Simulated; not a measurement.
## Geometry relaxation of C₈O (part 1 of 2)

- system: C₈O (slab, 9 atoms in the cell)
- method: DFT PBE+D3(BJ), scalar-relativistic, plane waves, PAW, no spin polarisation

The structure derives from a Materials Project entry. The input holds or restrains some coordinates. Forces given for the steps count only the free coordinates. It belongs to a series of runs on one base structure; here: O put at a hollow C-C site.

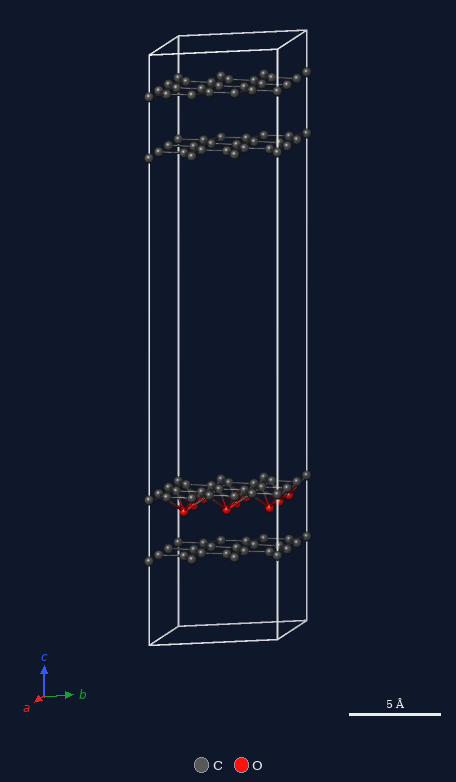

*The input geometry (ball-and-stick view of the 3 × 3 repeat of the cell, with the vacuum cut short, seen slightly off an axis). An atom can appear more than once, as a periodic image.*

Near neighbours in the periodic cell (some may lie outside the picture): C has 3 C at 1.42 Å; C has 3 C at 1.42 Å and 3 O at 1.72 Å; O has 6 C at 1.72 Å.

### The input
```yaml
crystal:
  lattice:
    - [2.4652678656, 0.0, 0.0]
    - [-1.2326339328, 2.1349845987, 0.0]
    - [0.0, 0.0, 46.3276891475]
  atoms:
    - { symbol: C, position: [0.0, 0.0, 0.1834861472] }
    - { symbol: C, position: [0.3333333333, 0.6666666667, 0.1834755878] }
    - { symbol: C, position: [0.0, 0.0, 0.2569717592] }
    - { symbol: C, position: [0.6666666667, 0.3333333333, 0.2569823185] }
    - { symbol: C, position: [0.3333333333, 0.6666666667, 0.699846955] }
    - { symbol: C, position: [0.0, 0.0, 0.6998575143] }
    - { symbol: C, position: [0.0, 0.0, 0.7733431263] }
    - { symbol: C, position: [0.6666666667, 0.3333333333, 0.7733536856] }
    - { symbol: O, position: [0.3333333333, 0.6666666667, 0.7526317369] }
basis:
  ecutwfc: 420
kpoints:
  mp_grid: { grid: [12, 12, 1] }
hamiltonian:
  xc: pbe
  dispersion: d3bj
scf:
  occupations: { method: gaussian, width: 0.1 }
output:
  forces: true
  eigenvalues: true
relax:
  adjacent_minimum: "off"
  f_tol: 0.03
  max_steps: 70
  constraints: [{ sites: [0, 1, 2, 3] }]
efield:
  axis: 3
  dipole_correction: true
  ramp_width: 0.04
```

Run as:
```bash
dft run input.yaml --threads 2 --pin off --max-ram 5120MiB --backend cpu --events-out ev --progress --plain --runs-dir out
```

### The program's output
```
Engine: dft, x86_64-unknown-linux-gnu
Pseudopotentials: kind: paw
Pseudopotential: C, paw, valence charge 4, recommended cutoff 420 eV (normal), C.paw
Pseudopotential: O, paw, valence charge 6, recommended cutoff 420 eV (normal), O.paw
Functional definition: PBE
  parameter kappa = 0.804
  parameter beta = 0.06672455060314922
  exchange = pbe_x(kappa = kappa, mu = beta*pi^2/3)
  correlation = pbe_c(beta = beta)
Crystal: 9 atoms, lattice volume = 243.837 Å³
Basis set: ecut = 420 eV, 4589 PW (Γ), exchange–correlation on 36×36×640 points (8 copies of the dense FFT grid, shifted against one another)
Bands: 28, of which v1, the nominal top of the filled ones, is band 19 counted from 1 (18 counted from 0)
Symmetry: 6 space group operations
Space group: P3m1 (ITA 156), of the structure as read, at distance tolerance 6.2e-5 Å
k-points: 19 of 144 (time reversal used)
Non-local potential: C, projectors of the file, l = 0: 2, l = 1: 2, l = 2: 1
Non-local potential: O, projectors of the file, l = 0: 2, l = 1: 2, l = 2: 1
PAW form: soft (Blöchl's): semilocal exchange-correlation on the pseudo side does not see the compensation charge
PAW one-centre angular grid: C, 110 points (default); XC on 64 Gauss nodes
PAW one-centre angular grid: O, 110 points (default); XC on 64 Gauss nodes
Initial density: superposition of atomic densities (neutral atoms: chi_scale 0, normalization atom), corrected by the library's trained network
Initial wavefunctions: pseudopotential atomic-orbital guess
Functional: x = pbe(κ = 0.804, μ = 0.2195149727645171), c = pbe(β = 0.06672455060314922)
SCF iter   1: F=—  HF=-2566.179023 eV  |F-HF|=—  |Δ(HF+E_count)|=         —  Δρ=1.32e-2  dr2=4.77e0  ethr=1.77e-3  p=-0.062 e·Å  D=-4.60e-2 V/Å  ΔV_dip=2.13 eV  dr2_dipole=2.58e-1  V_vac-E_F(+/−)=4.46/2.33 eV  ⟨swp⟩=12.3  Hψ=3788  notcnv=0  defer=5
efield: sawtooth ramp at fractional position 0.4584 (placed from the atoms, in the widest stretch of the axis that holds none; the zero of the levels goes with the place), width 0.0400; the density the first Hamiltonian is built on has a dipole p = -0.062 e·Å; the dipole correction subtracts the counter field D = -4.60e-2 V/Å, which shifts the + side's vacuum level by +2.13 eV against the − side's; the planar-averaged density in the ramp window peaks in size at 3.4e-6 e/Å³
preconditioner: auto → LDOS  [insulator: Δε(μ)=0.142 eV  Ē_g=14.812 eV  σ=0.100 eV  W_gap=0.66  n_scr=28 (ndim 8)  ℏωp=14.7 eV  f_vac=0.688  D(μ)=0.88/eV (n_scr^D=10)  ε∞_Penn≈2.0  β→1.0]
SCF iter   2: F=—  HF=-2565.704723 eV  |F-HF|=—  |Δ(HF+E_count)|=   4.74e-1  Δρ=1.33e-2  dr2=3.43e-1  ethr=1.77e-3  p=0.010 e·Å  D=7.76e-3 V/Å  ΔV_dip=-0.36 eV  dr2_dipole=3.79e-2  V_vac-E_F(+/−)=4.23/4.59 eV  ⟨swp⟩=6.1  Hψ=1480  notcnv=0  defer=48
SCF iter   3: F=—  HF=-2565.778728 eV  |F-HF|=—  |Δ(HF+E_count)|=   7.40e-2  Δρ=9.77e-3  dr2=1.64e0  ethr=9.03e-4  p=0.063 e·Å  D=4.70e-2 V/Å  ΔV_dip=-2.18 eV  dr2_dipole=1.12e0  V_vac-E_F(+/−)=3.79/5.97 eV  ⟨swp⟩=4.3  Hψ=1314  notcnv=0  defer=53  recentre
SCF iter   4: F=—  HF=-2566.017550 eV  |F-HF|=—  |Δ(HF+E_count)|=   2.39e-1  Δρ=1.25e-2  dr2=2.92e1  ethr=9.03e-4  p=-0.073 e·Å  D=-5.45e-2 V/Å  ΔV_dip=2.52 eV  dr2_dipole=3.13e1  V_vac-E_F(+/−)=6.07/3.55 eV  ⟨swp⟩=4.0  Hψ=1195  notcnv=0  defer=70
SCF iter   5: F=—  HF=-2565.623607 eV  |F-HF|=—  |Δ(HF+E_count)|=   3.94e-1  Δρ=3.17e-3  dr2=6.88e-2  ethr=9.03e-4  p=0.011 e·Å  D=7.94e-3 V/Å  ΔV_dip=-0.37 eV  dr2_dipole=4.75e-3  V_vac-E_F(+/−)=4.30/4.67 eV  ⟨swp⟩=2.7  Hψ=846  notcnv=0  defer=51
SCF iter   6: F=—  HF=-2565.616255 eV  |F-HF|=—  |Δ(HF+E_count)|=   7.35e-3  Δρ=2.60e-3  dr2=9.80e-2  ethr=1.81e-4  p=0.027 e·Å  D=1.99e-2 V/Å  ΔV_dip=-0.92 eV  dr2_dipole=1.96e-3  V_vac-E_F(+/−)=4.29/5.21 eV  ⟨swp⟩=3.9  Hψ=1098  notcnv=0  defer=50
SCF iter   7: F=—  HF=-2565.611214 eV  |F-HF|=—  |Δ(HF+E_count)|=   5.04e-3  Δρ=9.23e-4  dr2=2.20e-2  ethr=1.81e-4  p=0.024 e·Å  D=1.76e-2 V/Å  ΔV_dip=-0.82 eV  dr2_dipole=1.10e-2  V_vac-E_F(+/−)=4.30/5.11 eV  ⟨swp⟩=1.9  Hψ=526  notcnv=0  defer=51
SCF iter   8: F=—  HF=-2565.611020 eV  |F-HF|=—  |Δ(HF+E_count)|=   1.94e-4  Δρ=5.01e-4  dr2=7.25e-3  ethr=5.79e-5  p=0.025 e·Å  D=1.86e-2 V/Å  ΔV_dip=-0.86 eV  dr2_dipole=7.83e-3  V_vac-E_F(+/−)=4.26/5.12 eV  ⟨swp⟩=2.4  Hψ=600  notcnv=0  defer=49
SCF iter   9: F=—  HF=-2565.610911 eV  |F-HF|=—  |Δ(HF+E_count)|=   1.09e-4  Δρ=3.63e-4  dr2=1.12e-3  ethr=1.91e-5  p=0.023 e·Å  D=1.74e-2 V/Å  ΔV_dip=-0.81 eV  dr2_dipole=9.41e-4  V_vac-E_F(+/−)=4.27/5.08 eV  ⟨swp⟩=1.6  Hψ=565  notcnv=0  defer=49
SCF iter  10: F=—  HF=-2565.610927 eV  |F-HF|=—  |Δ(HF+E_count)|=   1.58e-5  Δρ=2.45e-4  dr2=2.35e-3  ethr=2.95e-6  p=0.023 e·Å  D=1.71e-2 V/Å  ΔV_dip=-0.79 eV  dr2_dipole=2.70e-3  V_vac-E_F(+/−)=4.28/5.07 eV  ⟨swp⟩=1.4  Hψ=596  notcnv=0  defer=47  recentre
SCF iter  11: F=—  HF=-2565.610896 eV  |F-HF|=—  |Δ(HF+E_count)|=   3.04e-5  Δρ=1.71e-4  dr2=7.61e-4  ethr=2.95e-6  p=0.023 e·Å  D=1.74e-2 V/Å  ΔV_dip=-0.80 eV  dr2_dipole=8.50e-4  V_vac-E_F(+/−)=4.27/5.08 eV  ⟨swp⟩=1.0  Hψ=490  notcnv=0  defer=47
SCF iter  12: F=—  HF=-2565.610879 eV  |F-HF|=—  |Δ(HF+E_count)|=   1.72e-5  Δρ=6.51e-5  dr2=2.13e-4  ethr=2.00e-6  p=0.024 e·Å  D=1.75e-2 V/Å  ΔV_dip=-0.81 eV  dr2_dipole=2.52e-4  V_vac-E_F(+/−)=4.27/5.08 eV  ⟨swp⟩=1.2  Hψ=484  notcnv=0  defer=47
SCF iter  13: F=-2565.610871 eV  HF=-2565.610872 eV  |F-HF|=8.76e-7  |Δ(HF+E_count)|=   7.20e-6  Δρ=1.21e-5  dr2=7.85e-7  ethr=5.92e-8  p=0.024 e·Å  D=1.77e-2 V/Å  ΔV_dip=-0.82 eV  dr2_dipole=6.82e-7  V_vac-E_F(+/−)=4.27/5.09 eV  ⟨swp⟩=24.3  Hψ=4020  notcnv=0
SCF 1 converged in 13 iterations: F = -2565.610871 eV  dr2 = 7.85e-7
  greatest PAW one-centre occupation: 0.904 electrons in one spin orbital (limit 2), on the O atom at site 8 (counted from 0), in its partial waves of l = 0
relax step   1: F+E_penalty+E_count = -2565.61087106 eV  Δ(F+E_penalty+E_count) = +0.000e0 eV  max|allowed force component| = 1.272e1 eV/Å  Δτ_max = 0.0000 Å  (13 SCF iters, dr2 threshold 2.25e-5 eV, accepted)
Initial density: handed on by an earlier stage of this run
Initial wavefunctions: those handed on with the density
SCF iter   1: F=—  HF=-2568.397774 eV  |F-HF|=—  |Δ(HF+E_count)|=         —  Δρ=3.29e-2  dr2=1.63e0  ethr=3.10e-3  p=0.024 e·Å  D=1.77e-2 V/Å  ΔV_dip=-0.82 eV  dr2_dipole=7.89e-4  V_vac-E_F(+/−)=4.23/5.05 eV  ⟨swp⟩=4.8  Hψ=2126  notcnv=0  defer=25
efield: sawtooth ramp at fractional position 0.4584 (handed on by an earlier solve), width 0.0400; the density the first Hamiltonian is built on has a dipole p = 0.024 e·Å; the dipole correction subtracts the counter field D = 1.77e-2 V/Å, which shifts the + side's vacuum level by -0.82 eV against the − side's; the planar-averaged density in the ramp window peaks in size at 2.0e-6 e/Å³
preconditioner: auto → LDOS  [insulator: Δε(μ)=0.312 eV  Ē_g=14.648 eV  σ=0.100 eV  W_gap=0.74  n_scr=28 (ndim 8)  ℏωp=14.7 eV  f_vac=0.680  D(μ)=0.26/eV (n_scr^D=6)  ε∞_Penn≈2.0  β→1.0]
SCF iter   2: F=—  HF=-2568.958521 eV  |F-HF|=—  |Δ(HF+E_count)|=   5.61e-1  Δρ=2.64e-2  dr2=1.30e1  ethr=3.10e-3  p=0.118 e·Å  D=8.72e-2 V/Å  ΔV_dip=-4.04 eV  dr2_dipole=1.24e0  V_vac-E_F(+/−)=4.28/8.32 eV  ⟨swp⟩=3.8  Hψ=1342  notcnv=0  defer=46  recentre
SCF iter   3: F=—  HF=-2567.996565 eV  |F-HF|=—  |Δ(HF+E_count)|=   9.62e-1  Δρ=1.26e-2  dr2=2.40e-1  ethr=3.10e-3  p=0.039 e·Å  D=2.91e-2 V/Å  ΔV_dip=-1.35 eV  dr2_dipole=7.07e-3  V_vac-E_F(+/−)=4.23/5.58 eV  ⟨swp⟩=2.7  Hψ=1099  notcnv=0  defer=55
SCF iter   4: F=—  HF=-2568.000191 eV  |F-HF|=—  |Δ(HF+E_count)|=   3.63e-3  Δρ=5.61e-3  dr2=3.61e-1  ethr=6.32e-4  p=0.024 e·Å  D=1.77e-2 V/Å  ΔV_dip=-0.82 eV  dr2_dipole=4.28e-2  V_vac-E_F(+/−)=4.25/5.07 eV  ⟨swp⟩=2.4  Hψ=998  notcnv=0  defer=48
SCF iter   5: F=—  HF=-2567.957155 eV  |F-HF|=—  |Δ(HF+E_count)|=   4.30e-2  Δρ=1.45e-3  dr2=3.39e-2  ethr=6.32e-4  p=0.034 e·Å  D=2.51e-2 V/Å  ΔV_dip=-1.16 eV  dr2_dipole=1.57e-2  V_vac-E_F(+/−)=4.25/5.41 eV  ⟨swp⟩=2.1  Hψ=770  notcnv=0  defer=49
SCF iter   6: F=—  HF=-2567.956659 eV  |F-HF|=—  |Δ(HF+E_count)|=   4.96e-4  Δρ=5.38e-4  dr2=6.30e-3  ethr=8.91e-5  p=0.030 e·Å  D=2.21e-2 V/Å  ΔV_dip=-1.02 eV  dr2_dipole=9.85e-6  V_vac-E_F(+/−)=4.28/5.30 eV  ⟨swp⟩=1.6  Hψ=657  notcnv=0  defer=53
SCF iter   7: F=—  HF=-2567.956463 eV  |F-HF|=—  |Δ(HF+E_count)|=   1.96e-4  Δρ=2.96e-4  dr2=1.73e-3  ethr=1.66e-5  p=0.030 e·Å  D=2.21e-2 V/Å  ΔV_dip=-1.03 eV  dr2_dipole=4.21e-6  V_vac-E_F(+/−)=4.27/5.30 eV  ⟨swp⟩=1.3  Hψ=528  notcnv=0  defer=52
SCF iter   8: F=—  HF=-2567.956482 eV  |F-HF|=—  |Δ(HF+E_count)|=   1.91e-5  Δρ=9.46e-5  dr2=1.10e-4  ethr=4.55e-6  p=0.030 e·Å  D=2.21e-2 V/Å  ΔV_dip=-1.02 eV  dr2_dipole=6.44e-5  V_vac-E_F(+/−)=4.27/5.29 eV  ⟨swp⟩=1.7  Hψ=533  notcnv=0  defer=52
SCF iter   9: F=-2567.956421 eV  HF=-2567.956474 eV  |F-HF|=5.28e-5  |Δ(HF+E_count)|=   7.45e-6  Δρ=5.00e-5  dr2=3.12e-5  ethr=2.63e-7  p=0.030 e·Å  D=2.20e-2 V/Å  ΔV_dip=-1.02 eV  dr2_dipole=2.73e-5  V_vac-E_F(+/−)=4.27/5.29 eV  ⟨swp⟩=18.5  Hψ=3623  notcnv=0
SCF 2 converged in 9 iterations: F = -2567.956421 eV  dr2 = 3.12e-5
[... from here on the iterations of each SCF are left out, up to the last one ...]
relax step   2: F+E_penalty+E_count = -2567.95642143 eV  Δ(F+E_penalty+E_count) = -2.346e0 eV  max|allowed force component| = 7.151e0 eV/Å  Δτ_max = 0.1943 Å  (9 SCF iters, dr2 threshold 1.00e-4 eV, accepted)
efield: sawtooth ramp at fractional position 0.4584 (handed on by an earlier solve), width 0.0400; the density the first Hamiltonian is built on has a dipole p = 0.030 e·Å; the dipole correction subtracts the counter field D = 2.20e-2 V/Å, which shifts the + side's vacuum level by -1.02 eV against the − side's; the planar-averaged density in the ramp window peaks in size at 2.5e-6 e/Å³
preconditioner: auto → LDOS  [insulator: Δε(μ)=0.199 eV  Ē_g=14.237 eV  σ=0.100 eV  W_gap=0.70  n_scr=28 (ndim 8)  ℏωp=14.7 eV  f_vac=0.672  D(μ)=0.90/eV (n_scr^D=12)  ε∞_Penn≈2.1  β→1.0]
SCF 3 converged in 14 iterations: F = -2569.014498 eV  dr2 = 6.71e-6
relax step   3: F+E_penalty+E_count = -2569.01449803 eV  Δ(F+E_penalty+E_count) = -1.058e0 eV  max|allowed force component| = 2.064e0 eV/Å  Δτ_max = 0.2000 Å  (14 SCF iters, dr2 threshold 1.00e-4 eV, accepted)
efield: sawtooth ramp at fractional position 0.4584 (handed on by an earlier solve), width 0.0400; the density the first Hamiltonian is built on has a dipole p = 0.031 e·Å; the dipole correction subtracts the counter field D = 2.27e-2 V/Å, which shifts the + side's vacuum level by -1.05 eV against the − side's; the planar-averaged density in the ramp window peaks in size at 1.2e-6 e/Å³
preconditioner: auto → LDOS  [metal: Δε(μ)=0.108 eV  Ē_g=14.025 eV  σ=0.100 eV  W_gap=0.44  n_scr=28 (ndim 8)  ℏωp=14.7 eV  f_vac=0.667  D(μ)=2.43/eV (n_scr^D=18)  β→1.0]
SCF 4 converged in 7 iterations: F = -2569.178977 eV  dr2 = 5.77e-6
relax step   4: F+E_penalty+E_count = -2569.17897672 eV  Δ(F+E_penalty+E_count) = -1.645e-1 eV  max|allowed force component| = 5.766e-1 eV/Å  Δτ_max = 0.1460 Å  (7 SCF iters, dr2 threshold 1.00e-4 eV, accepted)
efield: sawtooth ramp at fractional position 0.4584 (handed on by an earlier solve), width 0.0400; the density the first Hamiltonian is built on has a dipole p = 0.032 e·Å; the dipole correction subtracts the counter field D = 2.34e-2 V/Å, which shifts the + side's vacuum level by -1.08 eV against the − side's; the planar-averaged density in the ramp window peaks in size at 2.1e-6 e/Å³
preconditioner: auto → LDOS  [metal: Δε(μ)=0.008 eV  Ē_g=13.962 eV  σ=0.100 eV  W_gap=0.04  n_scr=28 (ndim 8)  ℏωp=14.7 eV  f_vac=0.664  D(μ)=2.55/eV (n_scr^D=20)  β→1.0]
SCF 5 converged in 7 iterations: F = -2569.250407 eV  dr2 = 5.24e-6
relax step   5: F+E_penalty+E_count = -2569.25040743 eV  Δ(F+E_penalty+E_count) = -7.143e-2 eV  max|allowed force component| = 1.374e0 eV/Å  Δτ_max = 0.1023 Å  (7 SCF iters, dr2 threshold 2.59e-5 eV, accepted)
efield: sawtooth ramp at fractional position 0.4584 (handed on by an earlier solve), width 0.0400; the density the first Hamiltonian is built on has a dipole p = 0.032 e·Å; the dipole correction subtracts the counter field D = 2.38e-2 V/Å, which shifts the + side's vacuum level by -1.10 eV against the − side's; the planar-averaged density in the ramp window peaks in size at 2.0e-6 e/Å³
preconditioner: auto → LDOS  [metal: Δε(μ)=0.030 eV  Ē_g=13.908 eV  σ=0.100 eV  W_gap=0.17  n_scr=28 (ndim 8)  ℏωp=14.7 eV  f_vac=0.667  D(μ)=6.61/eV (n_scr^D=32)  β→1.0]
SCF 6 converged in 11 iterations: F = -2569.504493 eV  dr2 = 2.24e-5
relax step   6: F+E_penalty+E_count = -2569.50449252 eV  Δ(F+E_penalty+E_count) = -2.541e-1 eV  max|allowed force component| = 1.805e0 eV/Å  Δτ_max = 0.1360 Å  (11 SCF iters, dr2 threshold 1.00e-4 eV, accepted)
efield: sawtooth ramp at fractional position 0.4584 (handed on by an earlier solve), width 0.0400; the density the first Hamiltonian is built on has a dipole p = 0.031 e·Å; the dipole correction subtracts the counter field D = 2.27e-2 V/Å, which shifts the + side's vacuum level by -1.05 eV against the − side's; the planar-averaged density in the ramp window peaks in size at 1.1e-6 e/Å³
preconditioner: auto → LDOS  [insulator: Δε(μ)=0.115 eV  Ē_g=13.874 eV  σ=0.100 eV  W_gap=0.52  n_scr=28 (ndim 8)  ℏωp=14.7 eV  f_vac=0.661  D(μ)=1.73/eV (n_scr^D=16)  ε∞_Penn≈2.1  β→1.0]
SCF 7 converged in 8 iterations: F = -2570.063535 eV  dr2 = 2.66e-5
relax step   7: F+E_penalty+E_count = -2570.06353539 eV  Δ(F+E_penalty+E_count) = -5.590e-1 eV  max|allowed force component| = 1.680e0 eV/Å  Δτ_max = 0.1976 Å  (8 SCF iters, dr2 threshold 1.00e-4 eV, accepted)
efield: sawtooth ramp at fractional position 0.4584 (handed on by an earlier solve), width 0.0400; the density the first Hamiltonian is built on has a dipole p = 0.026 e·Å; the dipole correction subtracts the counter field D = 1.90e-2 V/Å, which shifts the + side's vacuum level by -0.88 eV against the − side's; the planar-averaged density in the ramp window peaks in size at 2.8e-6 e/Å³
preconditioner: auto → LDOS  [metal: Δε(μ)=0.051 eV  Ē_g=13.877 eV  σ=0.100 eV  W_gap=0.28  n_scr=28 (ndim 8)  ℏωp=14.7 eV  f_vac=0.654  D(μ)=2.41/eV (n_scr^D=18)  β→1.0]
SCF 8 converged in 10 iterations: F = -2570.508510 eV  dr2 = 6.82e-6
relax step   8: F+E_penalty+E_count = -2570.50850971 eV  Δ(F+E_penalty+E_count) = -4.450e-1 eV  max|allowed force component| = 5.675e-1 eV/Å  Δτ_max = 0.1982 Å  (10 SCF iters, dr2 threshold 1.00e-4 eV, accepted)
efield: sawtooth ramp at fractional position 0.4584 (handed on by an earlier solve), width 0.0400; the density the first Hamiltonian is built on has a dipole p = 0.023 e·Å; the dipole correction subtracts the counter field D = 1.71e-2 V/Å, which shifts the + side's vacuum level by -0.79 eV against the − side's; the planar-averaged density in the ramp window peaks in size at 1.3e-6 e/Å³
preconditioner: auto → LDOS  [metal: Δε(μ)=0.052 eV  Ē_g=13.848 eV  σ=0.100 eV  W_gap=0.28  n_scr=28 (ndim 8)  ℏωp=14.7 eV  f_vac=0.646  D(μ)=2.98/eV (n_scr^D=20)  β→1.0]
SCF 9 converged in 8 iterations: F = -2570.628248 eV  dr2 = 1.99e-5
relax step   9: F+E_penalty+E_count = -2570.62824811 eV  Δ(F+E_penalty+E_count) = -1.197e-1 eV  max|allowed force component| = 1.300e-1 eV/Å  Δτ_max = 0.2000 Å  (8 SCF iters, dr2 threshold 3.67e-5 eV, accepted)
efield: sawtooth ramp at fractional position 0.4584 (handed on by an earlier solve), width 0.0400; the density the first Hamiltonian is built on has a dipole p = 0.023 e·Å; the dipole correction subtracts the counter field D = 1.68e-2 V/Å, which shifts the + side's vacuum level by -0.78 eV against the − side's; the planar-averaged density in the ramp window peaks in size at 2.7e-6 e/Å³
preconditioner: auto → LDOS  [metal: Δε(μ)=0.032 eV  Ē_g=13.838 eV  σ=0.100 eV  W_gap=0.18  n_scr=28 (ndim 8)  ℏωp=14.7 eV  f_vac=0.641  D(μ)=3.46/eV (n_scr^D=22)  β→1.0]
SCF 10 converged in 11 iterations: F = -2570.647589 eV  dr2 = 1.41e-8
relax step  10: F+E_penalty+E_count = -2570.64758900 eV  Δ(F+E_penalty+E_count) = -1.934e-2 eV  max|allowed force component| = 2.346e-2 eV/Å  Δτ_max = 0.1572 Å  (11 SCF iters, dr2 threshold 1.06e-6 eV, accepted)
iter 1 solved again at ethr=4.59e-11 eV; its pass at ethr=3.10e-3 eV (dr2=1.74e-8 eV) is discarded
SCF iter   1: F=—  HF=-2570.647642 eV  |F-HF|=—  |Δ(HF+E_count)|=         —  Δρ=2.24e-6  dr2=1.71e-8  ethr=4.59e-11  p=0.023 e·Å  D=1.71e-2 V/Å  ΔV_dip=-0.79 eV  dr2_dipole=6.04e-10  V_vac-E_F(+/−)=4.28/5.07 eV  ⟨swp⟩=1.8  Hψ=1575  notcnv=0
efield: sawtooth ramp at fractional position 0.4584 (handed on by an earlier solve), width 0.0400; the density the first Hamiltonian is built on has a dipole p = 0.023 e·Å; the dipole correction subtracts the counter field D = 1.71e-2 V/Å, which shifts the + side's vacuum level by -0.79 eV against the − side's; the planar-averaged density in the ramp window peaks in size at 2.5e-6 e/Å³
preconditioner: auto → LDOS  [metal: Δε(μ)=0.035 eV  Ē_g=13.830 eV  σ=0.100 eV  W_gap=0.19  n_scr=28 (ndim 8)  ℏωp=14.7 eV  f_vac=0.644  D(μ)=4.02/eV (n_scr^D=24)  β→1.0]
SCF iter   2: F=-2570.647589 eV  HF=-2570.647589 eV  |F-HF|=3.97e-8  |Δ(HF+E_count)|=   5.33e-5  Δρ=1.23e-6  dr2=5.55e-9  ethr=4.50e-11  p=0.023 e·Å  D=1.71e-2 V/Å  ΔV_dip=-0.79 eV  dr2_dipole=2.38e-9  V_vac-E_F(+/−)=4.28/5.07 eV  ⟨swp⟩=7.3  Hψ=2280  notcnv=0
SCF 11 converged in 2 iterations: F = -2570.647589 eV  dr2 = 5.55e-9
relax step  11: F+E_penalty+E_count = -2570.64758901 eV  Δ(F+E_penalty+E_count) = -5.028e-9 eV  max|allowed force component| = 2.348e-2 eV/Å  Δτ_max = 0.0000 Å  (2 SCF iters, accepted)
```

Cost: the PBE+D3(BJ) relaxation behind this (9 atoms in its input) took 2.1 min of wall time on 2 threads of Intel Xeon at 2.7 GHz, with a peak memory of 0.51 GiB. The host was shared with other jobs. The program was a development build.
